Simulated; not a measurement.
# Sr3Ti2O7: single-point calculation

The run: single-point calculation of Sr3Ti2O7 (I4/mmm, 12 atoms in the cell). Method and program: DFT r2SCAN+U, scalar-relativistic, plane waves, PAW, Ueff = 4 eV on Ti d, no spin polarisation.

The structure derives from an entry of the Crystallography Open Database.

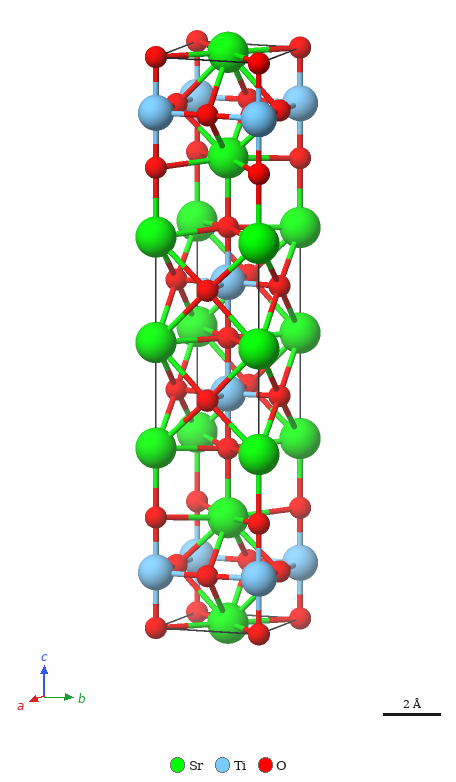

Figure 1. The structure as given in the input (ball-and-stick view of the cell 2 times as large as that of the calculation, set on its symmetry axes, seen slightly off an axis). An atom can appear more than once, as a periodic image.

### Key numbers

```json
{"quantity": "outcome", "value": "converged"}
{"quantity": "space group (tolerance 0.01 Å)", "value": "I4/mmm (139)"}
{"quantity": "electrons treated", "value": "96"}
{"quantity": "free energy", "value": "−19669.9743 eV"}
{"quantity": "Fermi energy", "value": "10.511 eV"}
{"quantity": "gap on the k-point mesh", "value": "2.90 eV"}
{"quantity": "pressure", "value": "0.00 GPa"}
{"quantity": "largest force (length of the vector)", "value": "0.001 eV/Å"}
{"quantity": "hardware", "value": "2 threads of Intel Xeon (Granite Rapids), 32 GiB of memory available, shared host"}
{"quantity": "wall time", "value": "28 s (CPU time 55 s)"}
{"quantity": "peak memory", "value": "1.7 GiB"}
```

### Input
```yaml
crystal:
  lattice:
    - [-1.9559109084, 1.9559109084, 10.1930236008]
    - [1.9559109084, -1.9559109084, 10.1930236008]
    - [1.9559109084, 1.9559109084, -10.1930236008]
  atoms:
    - { symbol: Sr, position: [0.5, 0.5, 0.0] }
    - { symbol: Sr, position: [0.3151308313, 0.3151308313, 0.0] }
    - { symbol: Sr, position: [0.6848691687, 0.6848691687, 0.0] }
    - { symbol: Ti, position: [0.0975626944, 0.0975626944, 0.0] }
    - { symbol: Ti, position: [0.9024373056, 0.9024373056, 0.0] }
    - { symbol: O, position: [0.0, 0.0, 0.0] }
    - { symbol: O, position: [0.193795038, 0.193795038, 0.0] }
    - { symbol: O, position: [0.806204962, 0.806204962, 0.0] }
    - { symbol: O, position: [0.5963039951, 0.0963039951, 0.5] }
    - { symbol: O, position: [0.0963039951, 0.5963039951, 0.5] }
    - { symbol: O, position: [0.4036960049, 0.9036960049, 0.5] }
    - { symbol: O, position: [0.9036960049, 0.4036960049, 0.5] }
basis:
  ecutwfc: 500
kpoints:
  mp_grid: { grid: [8, 8, 8] }
hamiltonian:
  xc: r2scan
  hubbard: { sites: [{ species: Ti, l: d, u_eff: 4.0 }] }
scf:
  occupations: { method: gaussian, width: 0.05 }
output:
  forces: true
  stress: true
  eigenvalues: true
  write_density: true
  write_potential: true
  elf: true
  volumetric_format: npy
```

Launch command:
```bash
dft run input.yaml --threads 2 --pin off --max-ram 5120MiB --backend cpu --events-out ev --progress --plain --runs-dir out
```

### Log
```
basis.fft_grid_basis auto: the FFT boxes are laid along the combinations [[1, -1, 0], [0, 1, 0], [1, 0, 1]] of the cell's own vectors, 5.532, 10.562 and 3.912 Å long. The dense box has 45×80×30 points. Along the cell's own vectors, as sized, it would have 80×80×80, 4.74 times as many. Of the 16 symmetry operations that the crystal satisfies within crystal.symmetry.tolerance (time reversal apart; of a slab, those that keep its plane) the dense box along the cell's own vectors carries 16, and the one as laid loses 14 of those. basis.fft_grid_basis: typed keeps the cell's own vectors: state it where this run's energies or levels are differenced outside the engine with another run's, or held beside a run that keeps those vectors. Those combinations have planes normal to reciprocal vector 3, as the cell's own vectors have. Each planar average written beside output.write_density, output.write_potential has a row for each plane of the box: 30. The volumetric files lie along those combinations, not along the cell's own vectors: a cube or XSF file states them, and fields.json those of NumPy files.
Sr: projections on atomic orbitals take those of the free atom [Ar 3d10] 4s2 4p6 5s2, of charge +0.00 (hamiltonian.pseudopotentials.projection_atoms); the dataset's partial waves leave at most 2.8e-6 of an orbital's norm unspanned inside its sphere
Ti: projections on atomic orbitals take those of the free atom [Ne] 3s2 3p6 3d2 4s2, of charge +0.00 (hamiltonian.pseudopotentials.projection_atoms); the dataset's partial waves leave at most 4.1e-7 of an orbital's norm unspanned inside its sphere
O: projections on atomic orbitals take those of the free atom [He] 2s2 2p4, of charge +0.00 (hamiltonian.pseudopotentials.projection_atoms); the dataset's partial waves leave at most 1.9e-8 of an orbital's norm unspanned inside its sphere
Engine: dft, x86_64-unknown-linux-gnu
Pseudopotentials: kind: paw
Pseudopotential: Sr, paw, valence charge 10, recommended cutoff 500 eV (meta_gga), Sr.paw
Pseudopotential: Ti, paw, valence charge 12, recommended cutoff 500 eV (meta_gga), Ti.paw
Pseudopotential: O, paw, valence charge 6, recommended cutoff 500 eV (meta_gga), O.paw
Functional definition: r2SCAN
  parameter k0 = 0.174
  parameter k1 = 0.065
  parameter a1 = 4.9479
  exchange = r2scan_x(k0 = k0, k1 = k1, a1 = a1)
  correlation = r2scan_c
Crystal: 12 atoms, lattice volume = 155.977 Å³
Basis set: ecut = 500 eV, 3925 PW (Γ), FFT grids on a1−a2, a2, a1+a3, exchange–correlation on 180×320×120 points (64 copies of the dense FFT grid, shifted against one another)
Bands: 60, of which v1, the nominal top of the filled ones, is band 48 counted from 1 (47 counted from 0)
Symmetry: 16 space group operations
Space group: I4/mmm (ITA 139), of the structure as read, at distance tolerance 5.4e-5 Å
k-points: 59 of 512
Non-local potential: Sr, projectors of the file, l = 0: 3, l = 1: 2, l = 2: 2
Non-local potential: Ti, projectors of the file, l = 0: 3, l = 1: 2, l = 2: 3, l = 3: 1
Non-local potential: O, projectors of the file, l = 0: 2, l = 1: 2, l = 2: 1
PAW form: soft (Blöchl's): semilocal exchange-correlation on the pseudo side does not see the compensation charge
PAW frozen core: Sr, regenerated for the run's functional (the file was generated under x = pbe(κ = 0.804, μ = 0.2195149727645171), c = pbe(β = 0.06672455060314922))
PAW frozen core: Ti, regenerated for the run's functional (the file was generated under x = pbe(κ = 0.804, μ = 0.2195149727645171), c = pbe(β = 0.06672455060314922))
PAW frozen core: O, regenerated for the run's functional (the file was generated under x = pbe(κ = 0.804, μ = 0.2195149727645171), c = pbe(β = 0.06672455060314922))
PAW one-centre angular grid: Sr, 302 points (default); XC on 160 Gauss nodes
PAW one-centre angular grid: Ti, 590 points (default); XC on 160 Gauss nodes
PAW one-centre angular grid: O, 302 points (default); XC on 160 Gauss nodes
Initial density: superposition of atomic densities (chi_scale 0.1, normalization cell, long waves of neutral atoms under a Hubbard term (reshape's long-wave potential 0.81 eV rms, cloud 2.61 Å wide))
Initial wavefunctions: pseudopotential atomic-orbital guess
Functional: x = r2scan, c = r2scan; τ floored in thin density (d = 2e-4 eV/Å³)
SCF iter   1: F=—  HF=-19670.368585 eV  |F-HF|=—  |Δ(HF+E_count)|=         —  Δρ=6.61e-2  dr2=8.65e0  dr2_τ=9.25e-1  ethr=3.10e-3  ⟨swp⟩=10.5  Hψ=18693  notcnv=0
preconditioner: auto → Resta (q_TF=auto, 2.516 Å⁻¹)  ε∞=4.0  [insulator: Δε(μ)=4.183 eV  Ē_g=14.762 eV  σ=0.050 eV  W_gap=1.00  n_scr=44 (ndim 8)  ℏωp=25.6 eV  f_vac=0.000  D(μ)=0.00/eV (n_scr^D=0)  ε∞_Penn≈4.0]
SCF iter   2: F=—  HF=-19669.806008 eV  |F-HF|=—  |Δ(HF+E_count)|=   5.63e-1  Δρ=3.36e-2  dr2=1.32e0  dr2_τ=1.92e-1  ethr=3.10e-3  ⟨swp⟩=4.2  Hψ=7829  notcnv=0  defer=358
SCF iter   3: F=—  HF=-19669.920446 eV  |F-HF|=—  |Δ(HF+E_count)|=   1.14e-1  Δρ=1.35e-2  dr2=2.75e-1  dr2_τ=2.78e-2  ethr=1.38e-3  ⟨swp⟩=2.5  Hψ=5144  notcnv=0  defer=358
SCF iter   4: F=—  HF=-19669.969752 eV  |F-HF|=—  |Δ(HF+E_count)|=   4.93e-2  Δρ=5.97e-3  dr2=4.17e-2  dr2_τ=6.77e-3  ethr=2.87e-4  ⟨swp⟩=2.8  Hψ=6451  notcnv=0  defer=350
SCF iter   5: F=—  HF=-19669.974247 eV  |F-HF|=—  |Δ(HF+E_count)|=   4.49e-3  Δρ=1.76e-3  dr2=4.81e-3  dr2_τ=4.39e-4  ethr=4.34e-5  ⟨swp⟩=2.4  Hψ=4983  notcnv=0  defer=332
SCF iter   6: F=—  HF=-19669.974741 eV  |F-HF|=—  |Δ(HF+E_count)|=   4.94e-4  Δρ=9.92e-4  dr2=1.38e-3  dr2_τ=1.77e-4  ethr=5.01e-6  ⟨swp⟩=2.1  Hψ=5600  notcnv=0  defer=330
SCF iter   7: F=—  HF=-19669.974531 eV  |F-HF|=—  |Δ(HF+E_count)|=   2.10e-4  Δρ=2.33e-4  dr2=9.56e-5  dr2_τ=8.50e-6  ethr=1.43e-6  ⟨swp⟩=2.1  Hψ=5285  notcnv=0  defer=324
SCF iter   8: F=—  HF=-19669.974277 eV  |F-HF|=—  |Δ(HF+E_count)|=   2.54e-4  Δρ=8.64e-5  dr2=1.18e-5  dr2_τ=1.03e-6  ethr=9.96e-8  ⟨swp⟩=2.4  Hψ=5914  notcnv=0  defer=324
SCF iter   9: F=—  HF=-19669.974278 eV  |F-HF|=—  |Δ(HF+E_count)|=   4.94e-7  Δρ=3.33e-5  dr2=1.75e-6  dr2_τ=1.89e-7  ethr=1.22e-8  ⟨swp⟩=2.0  Hψ=5167  notcnv=0  defer=324
SCF iter  10: F=—  HF=-19669.974278 eV  |F-HF|=—  |Δ(HF+E_count)|=   1.73e-7  Δρ=9.18e-6  dr2=1.18e-7  dr2_τ=1.89e-8  ethr=1.82e-9  ⟨swp⟩=2.0  Hψ=5163  notcnv=0  defer=324
SCF iter  11: F=-19669.974278 eV  HF=-19669.974278 eV  |F-HF|=2.09e-9  |Δ(HF+E_count)|=   1.86e-8  Δρ=3.16e-6  dr2=1.26e-8  dr2_τ=8.56e-10  ethr=1.04e-10  ⟨swp⟩=21.5  Hψ=28806  notcnv=0
SCF 1 converged in 11 iterations: F = -19669.974278 eV  dr2 = 1.26e-8
  greatest PAW one-centre occupation: 1.000 electrons in one spin orbital (limit 2), on the Ti atom at site 4 (counted from 0), in its partial waves of l = 0
```

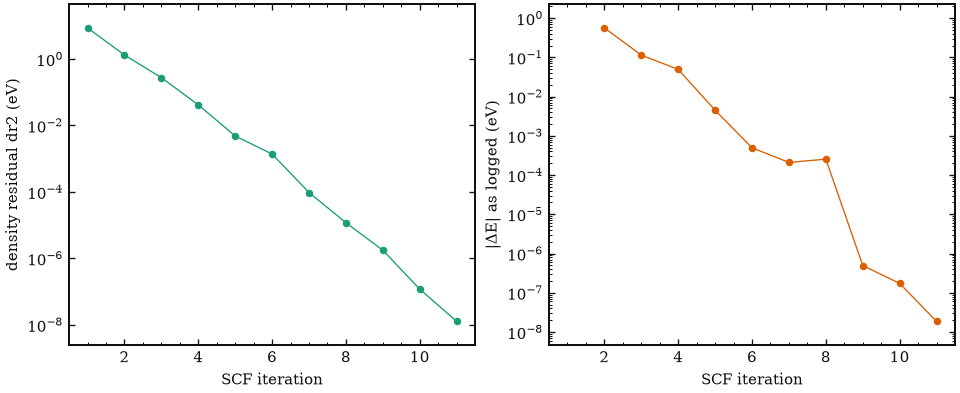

Figure 2. Convergence of the self-consistent field: density residual dr2 and size of the energy change against the SCF iteration. The residual falls at every step.

```
SCF converged after 11 iterations
Free energy (F): -19669.974278 eV
Harris-Foulkes:  -19669.974278 eV  (|F-HF|=2.09e-9)
Internal energy: -19669.974278 eV  (E = F + TS)
E sigma→0 (E₀):  -19669.974278 eV
Fermi energy:    10.511135 eV
--- Per-component energies (eV) ---
  E_band       = -590.804796
  E_kinetic    = 2526.457710
  E_local      = -6419.743291  (includes V_loc(G=0)·N_el)
  E_nonlocal   = 934.802960
  E_hartree    = 2277.483479
  E_xc         = -1202.930502
  E_vxc        = -1555.910982  (∫ρ·V_xc dr)
  E_hubbard    = 6.548461  (on-site DFT+U / exact-exchange correction)
  E_vhub       = 4.560941  (the Hubbard potential's part of the band-sum identity)
  E_paw        = -11372.352257  (= ΣΔE_a)
  E_vpaw       = -730.638078  (= ΣTr[D̂ρ^β])
  E_aug_tail   = 0.007748  (compensation charges beyond the density's cutoff)
  E_vtau       = 94.690078  (kinetic-family band-sum trace: ∫τ·v_τ [+ j·A + Jᵃ·Aᵃ] dr)
  E_ewald      = -6419.079977
  E_core_change = -1.168610  (= ΣΔE_core)
  E_smearing   = -0.000000  (= −TS)
  E_closure    = -0.000000  (closes the sum)
  Σ components = -19669.974278   (vs F -19669.974278, Δ=0.00e0)
--- Forces (eV/Å), atoms counted from 1 ---
  atom   1  Sr    -0.00000000    -0.00000000     0.00000000
  atom   2  Sr     0.00000000    -0.00000000     0.00142124
  atom   3  Sr    -0.00000000    -0.00000000    -0.00142124
  atom   4  Ti     0.00000000    -0.00000000    -0.00044924
  atom   5  Ti    -0.00000000    -0.00000000     0.00044924
  atom   6  O     -0.00000000     0.00000000     0.00000000
  atom   7  O      0.00000000     0.00000000     0.00133380
  atom   8  O     -0.00000000     0.00000000    -0.00133380
  atom   9  O     -0.00000000    -0.00000000     0.00063515
  atom  10  O      0.00000000     0.00000000     0.00063515
  atom  11  O      0.00000000     0.00000000    -0.00063515
  atom  12  O     -0.00000000     0.00000000    -0.00063515
  max |Σ_I F_I| component: 1.74e-18 eV/Å
--- Stress (GPa, compression-positive) ---
       -0.007625      -0.000000       0.000000
       -0.000000      -0.007625      -0.000000
        0.000000      -0.000000       0.028680
  P = ⅓ Tr σ = 0.0045 GPa (0.045 kbar)
--- Band table (eV; the first three rows and the last of 59) ---
  k-point 0: bands = ["-50.5666", "-50.5658", "-25.7204", "-25.7204", "-25.7193", "-25.7193", "-25.6840", "-25.6527", "-24.6418", "-24.5716", "-24.5277", "-9.5314", "-9.3782", "-8.3640", "-8.3496", "-8.1136", "-7.7390", "-7.6750", "-6.0121", "-6.0121", "-5.9934", "-5.9934", "-5.8859", "-5.8789", "-5.8789", "-5.5830", "-5.4558", "5.4982", "6.0895", "6.0895", "6.0907", "6.0907", "6.4365", "6.4984", "7.1654", "7.1767", "7.4949", "7.4949", "7.5135", "7.7236", "7.7236", "8.0251", "8.0251", "8.3867", "8.3867", "8.7076", "8.7076", "8.7294", "11.9605", "12.0243", "12.3666", "12.3666", "13.2596", "13.2596", "13.5445", "13.5538", "13.9924", "14.4303", "14.5993", "15.3395"]
  k-point 1: bands = ["-50.5664", "-50.5656", "-25.7322", "-25.7301", "-25.7297", "-25.7287", "-25.6810", "-25.6510", "-24.6333", "-24.5619", "-24.5239", "-9.3974", "-9.2853", "-8.3753", "-8.3405", "-8.1577", "-7.8351", "-7.7605", "-6.0219", "-5.9900", "-5.9294", "-5.8893", "-5.8867", "-5.8859", "-5.7983", "-5.5486", "-5.4516", "5.4680", "5.6915", "5.8711", "6.0028", "6.0475", "6.2374", "6.3780", "6.6512", "6.8120", "7.0888", "7.3400", "7.4102", "7.8599", "7.8903", "7.9402", "7.9999", "8.1410", "8.1930", "8.2473", "8.4442", "8.7341", "12.4208", "12.4713", "12.4853", "12.5644", "13.2651", "13.3031", "14.2526", "14.2655", "14.2680", "14.9181", "15.1590", "15.6660"]
  k-point 2: bands = ["-50.5655", "-50.5650", "-25.7572", "-25.7541", "-25.7525", "-25.7514", "-25.6752", "-25.6475", "-24.6158", "-24.5396", "-24.5168", "-9.0480", "-9.0448", "-8.4030", "-8.3216", "-8.1413", "-7.9264", "-7.8168", "-6.0572", "-6.0428", "-6.0239", "-5.8963", "-5.8502", "-5.8269", "-5.6849", "-5.5404", "-5.4232", "5.0892", "5.2264", "5.5668", "5.5936", "5.6172", "5.7969", "6.0656", "6.1255", "6.1815", "6.3033", "6.6399", "6.9515", "7.6159", "7.6470", "8.0085", "8.1369", "8.1451", "8.1724", "8.3666", "8.5678", "8.7136", "12.9583", "13.0489", "13.1703", "13.2560", "13.4250", "13.5234", "14.7681", "15.5717", "15.7596", "15.8429", "15.8840", "16.2468"]
  k-point 58: bands = ["-50.5667", "-50.5657", "-25.7204", "-25.7204", "-25.7194", "-25.7194", "-25.6832", "-25.6536", "-24.6398", "-24.5759", "-24.5253", "-9.4878", "-9.4346", "-8.3641", "-8.3496", "-7.9499", "-7.9358", "-7.6254", "-6.0294", "-6.0294", "-5.9687", "-5.9687", "-5.9506", "-5.8863", "-5.8863", "-5.5017", "-5.4738", "5.4020", "6.0683", "6.0683", "6.1071", "6.1071", "6.2766", "6.6525", "7.1589", "7.5157", "7.5157", "7.5359", "7.6400", "7.8277", "7.8277", "7.9215", "7.9215", "8.2802", "8.3734", "8.3734", "8.6792", "8.6792", "11.9640", "12.0205", "12.5439", "12.5439", "13.0996", "13.0996", "13.5194", "13.5661", "14.2247", "14.3257", "14.6734", "15.2371"]
Occupation matrices written to [file]
```

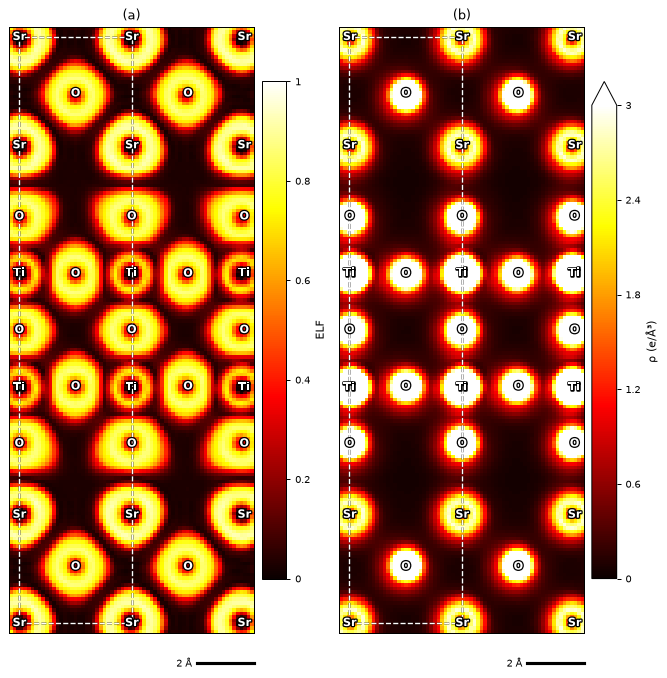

Figure 3. (a) ELF; (b) valence electron density on the (100) plane of the conventional cell. Ti–O (1.96 Å): the density is about 0.72 e/Å³ at the midpoint; the ELF is about 0.25 at the midpoint. Away from the nuclei the density in this plane falls to 0.02 e/Å³ at its lowest. The strong features right at Sr and Ti lie inside the PAW spheres (semicore, d or f shells) and say nothing about bonding. In a PAW calculation such maps are meaningful between the atoms, not at the nuclei.

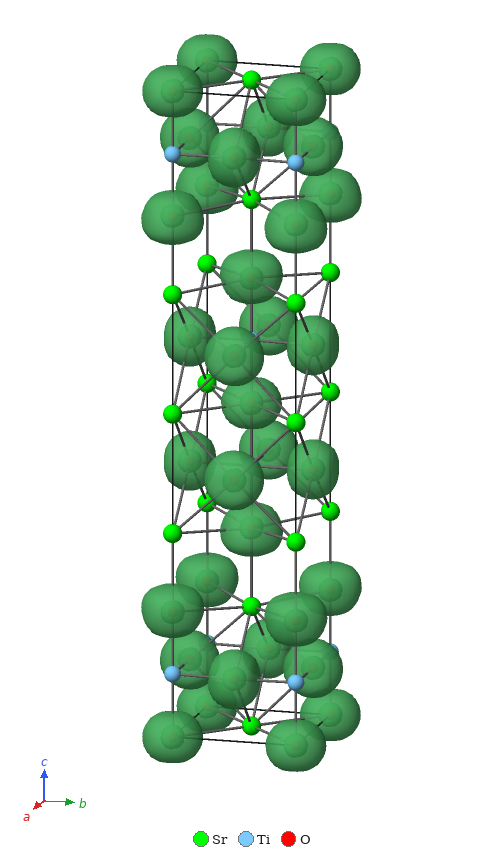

Figure 4. Isosurface of the ELF at 0.7 (green), seen slightly off an axis. Only the valence region is drawn (cores and ρ < 0.01 e/Å³ removed). Sticks mark near contacts. The outline is the cell set on symmetry axes. Along the contacts the grid gives the following. Ti–O (1.96 Å): the ELF is about 0.20 at the midpoint.
